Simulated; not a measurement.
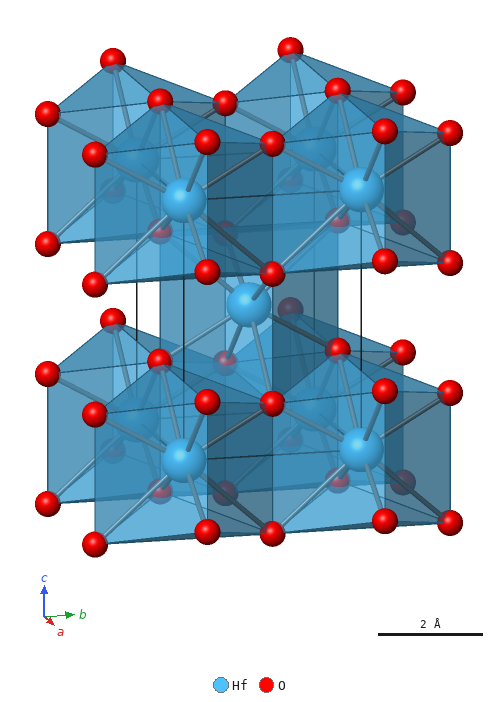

The structure (polyhedral view of the cell of the calculation, seen slightly off an axis; polyhedra are completed across the faces of the cell). An atom can appear more than once, as a periodic image.

## HfO$_{2}$: single-point calculation

The run: single-point calculation of HfO$_{2}$ (6 atoms in the cell). Method and program: DFT PBE+D3(BJ), scalar-relativistic, plane waves, PAW, no spin polarisation.

The structure derives from a Materials Project entry. Figures and captions count atoms from 1; the log counts them from 0 in places.

Input:
```yaml
crystal:
  lattice:
    - [3.55801933, 0.0, 0.0]
    - [0.0, 3.55801933, 0.0]
    - [0.0, 0.0, 5.17186121]
  atoms:
    - { symbol: Hf, position: [0.5, 0.5, 0.5] }
    - { symbol: Hf, position: [0.0, 0.0, 0.0] }
    - { symbol: O, position: [0.0, 0.5, 0.69720788] }
    - { symbol: O, position: [0.5, 0.0, 0.80279212] }
    - { symbol: O, position: [0.5, 0.0, 0.30279212] }
    - { symbol: O, position: [0.0, 0.5, 0.19720788] }
basis:
  ecutwfc: 420
kpoints:
  mp_grid: { grid: [6, 6, 4] }
hamiltonian:
  xc: pbe
  dispersion: d3bj
scf:
  occupations: { method: gaussian, width: 0.1 }
output:
  forces: true
  stress: true
  eigenvalues: true
```

Run on 4 threads of Intel Xeon @ 2.70GHz, 189 GiB of memory available, shared host.

Run as:
```bash
dft run input.yaml --threads 4 --pin off --max-ram 10240MiB --backend cpu --events-out ev --progress --plain --runs-dir out
```

Output:
```
Engine: dft, x86_64-unknown-linux-gnu
Pseudopotentials: kind: paw
Pseudopotential: Hf, paw, valence charge 26, recommended cutoff 420 eV (normal), Hf.paw
Pseudopotential: O, paw, valence charge 6, recommended cutoff 420 eV (normal), O.paw
Functional definition: PBE
  parameter kappa = 0.804
  parameter beta = 0.06672455060314922
  exchange = pbe_x(kappa = kappa, mu = beta*pi^2/3)
  correlation = pbe_c(beta = beta)
Crystal: 6 atoms, lattice volume = 65.473 Å³
Basis set: ecut = 420 eV, 1277 PW (Γ), exchange–correlation on 48×48×72 points (8 copies of the dense FFT grid, shifted against one another)
Bands: 46, of which v1, the nominal top of the filled ones, is band 38 counted from 1 (37 counted from 0)
Symmetry: 16 space group operations
Space group: P42/nmc (ITA 137), of the structure as read, at distance tolerance 4.0e-5 Å
k-points: 30 of 144
Non-local potential: Hf, projectors of the file, l = 0: 3, l = 1: 2, l = 2: 2, l = 3: 3
Non-local potential: O, projectors of the file, l = 0: 2, l = 1: 2, l = 2: 1
PAW form: soft (Blöchl's): semilocal exchange-correlation on the pseudo side does not see the compensation charge
PAW one-centre angular grid: Hf, 590 points (default); XC on 64 Gauss nodes
PAW one-centre angular grid: O, 110 points (default); XC on 64 Gauss nodes
Initial density: superposition of atomic densities (neutral atoms: chi_scale 0, normalization atom), corrected by the library's trained network
Initial wavefunctions: pseudopotential atomic-orbital guess
Functional: x = pbe(κ = 0.804, μ = 0.2195149727645171), c = pbe(β = 0.06672455060314922)
SCF iter   1: F=—  HF=-33724.389370 eV  |F-HF|=—  |Δ(HF+E_count)|=         —  Δρ=3.41e-3  dr2=1.99e-3  ethr=1.77e-3  ⟨swp⟩=5.2  Hψ=4408  notcnv=0
preconditioner: auto → Resta (q_TF=auto, 2.797 Å⁻¹)  ε∞=5.5  [insulator: Δε(μ)=4.757 eV  Ē_g=18.356 eV  σ=0.100 eV  W_gap=1.00  n_scr=28 (ndim 8)  ℏωp=38.9 eV  f_vac=0.056  D(μ)=0.00/eV (n_scr^D=0)  ε∞_Penn≈5.5]
SCF iter   2: F=—  HF=-33724.390459 eV  |F-HF|=—  |Δ(HF+E_count)|=   1.09e-3  Δρ=1.84e-3  dr2=7.27e-4  ethr=2.61e-6  ⟨swp⟩=2.3  Hψ=2813  notcnv=0
SCF iter   3: F=—  HF=-33724.390912 eV  |F-HF|=—  |Δ(HF+E_count)|=   4.53e-4  Δρ=4.71e-4  dr2=1.22e-4  ethr=9.57e-7  ⟨swp⟩=2.0  Hψ=2170  notcnv=0
automatic band count: iteration 3 solves 44 bands in place of 46: the levels show a gap, and the empty bands left out lie too high to hold charge; the band table lists the bands solved (type scf.n_extra_bands for more)
SCF iter   4: F=—  HF=-33724.390882 eV  |F-HF|=—  |Δ(HF+E_count)|=   2.98e-5  Δρ=1.67e-4  dr2=1.76e-5  ethr=1.61e-7  ⟨swp⟩=2.0  Hψ=2164  notcnv=0
SCF iter   5: F=—  HF=-33724.390704 eV  |F-HF|=—  |Δ(HF+E_count)|=   1.78e-4  Δρ=8.01e-5  dr2=4.49e-6  ethr=2.32e-8  ⟨swp⟩=2.1  Hψ=2104  notcnv=0
SCF iter   6: F=—  HF=-33724.390707 eV  |F-HF|=—  |Δ(HF+E_count)|=   2.97e-6  Δρ=2.87e-5  dr2=6.77e-7  ethr=5.91e-9  ⟨swp⟩=2.0  Hψ=2090  notcnv=0
SCF iter   7: F=-33724.390707 eV  HF=-33724.390707 eV  |F-HF|=1.11e-7  |Δ(HF+E_count)|=   5.89e-7  Δρ=1.52e-5  dr2=9.32e-8  ethr=1.32e-10  ⟨swp⟩=6.4  Hψ=6263  notcnv=0
SCF 1 converged in 7 iterations: F = -33724.390707 eV  dr2 = 9.32e-8
  greatest PAW one-centre occupation: 0.999 electrons in one spin orbital (limit 2), on the Hf atom at site 1 (counted from 0), in its partial waves of l = 0
SCF converged after 7 iterations
Free energy (F): -33724.390707 eV
Harris-Foulkes:  -33724.390707 eV  (|F-HF|=1.11e-7)
Internal energy: -33724.390707 eV  (E = F + TS)
E sigma→0 (E₀):  -33724.390707 eV
Fermi energy:    17.591336 eV
--- Per-component energies (eV) ---
  E_band       = 100.381535
  E_kinetic    = 1549.258399
  E_local      = -11583.079421  (includes V_loc(G=0)·N_el)
  E_nonlocal   = -2293.282074
  E_hartree    = 5316.549522
  E_xc         = -897.070190
  E_vxc        = -911.653526  (∫ρ·V_xc dr)
  E_paw        = -14487.576135  (= ΣΔE_a)
  E_vpaw       = 2706.050949  (= ΣTr[D̂ρ^β])
  E_aug_tail   = 0.010097  (compensation charges beyond the density's cutoff)
  E_ewald      = -11327.768996
  E_disp       = -1.431909  (pairwise vdW)
  E_smearing   = -0.000000  (= −TS)
  E_closure    = 0.000000  (closes the sum)
  Σ components = -33724.390707   (vs F -33724.390707, Δ=0.00e0)
--- Forces (eV/Å), atoms counted from 1 ---
  atom   1  Hf     0.00000000     0.00000000    -0.00000000
  atom   2  Hf     0.00000000     0.00000000     0.00000000
  atom   3  O      0.00000000     0.00000000     0.13777979
  atom   4  O      0.00000000     0.00000000    -0.13777979
  atom   5  O      0.00000000     0.00000000    -0.13777979
  atom   6  O      0.00000000     0.00000000     0.13777979
  max |Σ_I F_I| component: 0.00e0 eV/Å
--- Stress (GPa, compression-positive) ---
        6.634726       0.000000       0.000000
        0.000000       6.634726       0.000000
        0.000000       0.000000       5.742224
  P = ⅓ Tr σ = 6.3372 GPa (63.372 kbar)
--- Band table (eV; the first three rows and the last of 30) ---
  k-point 0: bands = ["-44.9282", "-44.9109", "-14.0151", "-13.6339", "-13.6339", "-13.5699", "-13.5196", "-13.5196", "-2.8968", "-1.2801", "-0.9224", "-0.4474", "5.2032", "5.2032", "5.2093", "5.2171", "5.2171", "5.2374", "5.2377", "5.2461", "5.2461", "5.2634", "5.2658", "5.2658", "5.2743", "5.4348", "9.8544", "10.4180", "10.6247", "10.6247", "12.5769", "12.5769", "13.8944", "13.8944", "14.5269", "15.0831", "15.1360", "15.1360", "19.9760", "19.9917", "21.2263", "21.4488", "21.7579", "22.8465"]
  k-point 1: bands = ["-44.9256", "-44.9134", "-13.9549", "-13.6406", "-13.6173", "-13.6173", "-13.5364", "-13.5364", "-2.6419", "-1.2698", "-1.1625", "-0.5600", "5.2056", "5.2056", "5.2100", "5.2191", "5.2191", "5.2411", "5.2443", "5.2443", "5.2534", "5.2595", "5.2597", "5.2625", "5.2625", "5.3937", "10.4076", "10.7923", "10.7923", "11.0123", "12.0633", "12.0633", "13.6080", "14.2058", "14.2911", "14.2911", "15.1715", "15.1715", "20.1722", "20.3005", "21.1938", "21.2225", "22.4853", "23.7243"]
  k-point 2: bands = ["-44.9195", "-44.9195", "-13.8030", "-13.8030", "-13.5799", "-13.5799", "-13.5741", "-13.5741", "-1.9941", "-1.9941", "-0.8655", "-0.8655", "5.2088", "5.2088", "5.2202", "5.2202", "5.2233", "5.2233", "5.2436", "5.2436", "5.2503", "5.2503", "5.2583", "5.2583", "5.3169", "5.3169", "11.1638", "11.1638", "11.4586", "11.4586", "11.8526", "11.8526", "12.4937", "12.4937", "14.5757", "14.5757", "15.2053", "15.2053", "20.6470", "20.6470", "20.9568", "20.9568", "23.9327", "23.9327"]
  k-point 29: bands = ["-44.9082", "-44.9082", "-13.8753", "-13.8753", "-13.8753", "-13.8753", "-13.6772", "-13.6772", "-0.9035", "-0.9035", "-0.9035", "-0.9035", "5.1944", "5.1944", "5.2106", "5.2106", "5.2207", "5.2207", "5.2207", "5.2207", "5.2246", "5.2246", "5.2738", "5.2738", "5.2738", "5.2738", "10.6916", "10.6916", "10.7472", "10.7472", "13.3079", "13.3079", "13.3079", "13.3079", "13.7785", "13.7785", "15.1918", "15.1918", "21.2336", "21.2336", "21.5535", "21.5535", "22.6901", "22.6901"]
```

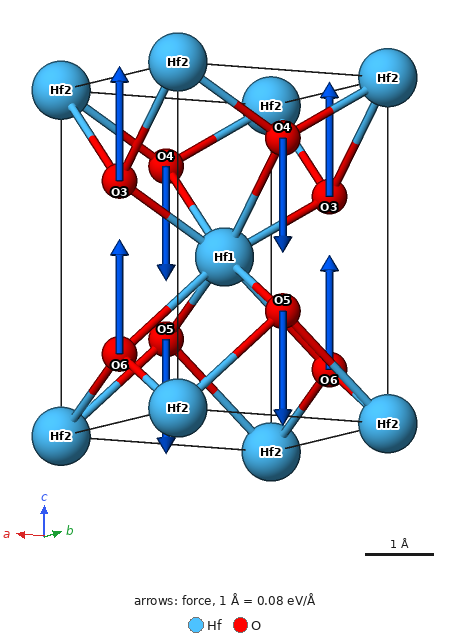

Forces on the atoms as blue arrows (ball-and-stick view of the cell of the calculation, seen at an oblique angle; atoms are numbered from 1 in the order of the input). The largest act on all 4 O atoms (0.14 eV/Å). The geometry is not a stationary point of this energy.

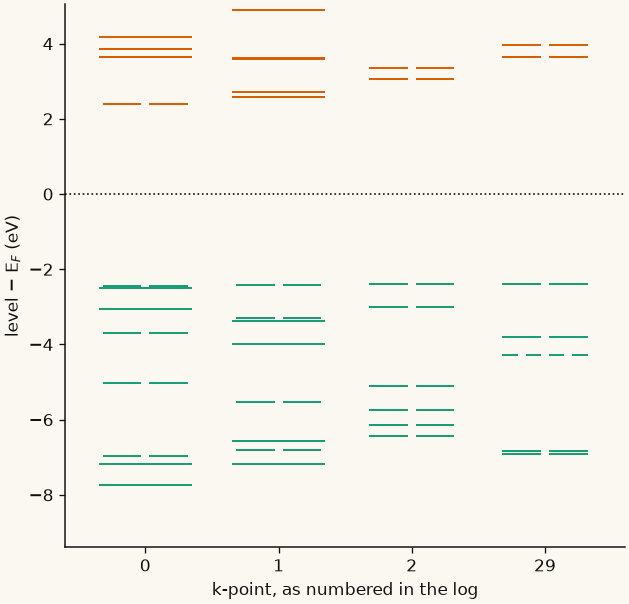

Kohn–Sham levels near the Fermi level (dotted) at the few k-points that the log prints; levels within 0.02 eV of each other stand side by side. Among these points the highest filled and lowest empty levels are 4.77 eV apart, which is the gap on the mesh.

Key numbers:

- outcome: converged
- space group (tolerance 0.01 Å): P4₂/nmc (137)
- electrons treated: 76
- free energy: −33724.3907 eV
- Fermi energy: 17.591 eV
- gap on the k-point mesh: 4.77 eV
- pressure: 6.34 GPa
- largest force (length of the vector): 0.138 eV/Å
- wall time: 1.8 s (CPU time 5.4 s)
- peak memory: 0.45 GiB

Spin–orbit coupling is left out, which matters for Hf. The cell is under a pressure of 6.3 GPa at this level, so it is not at its equilibrium volume.
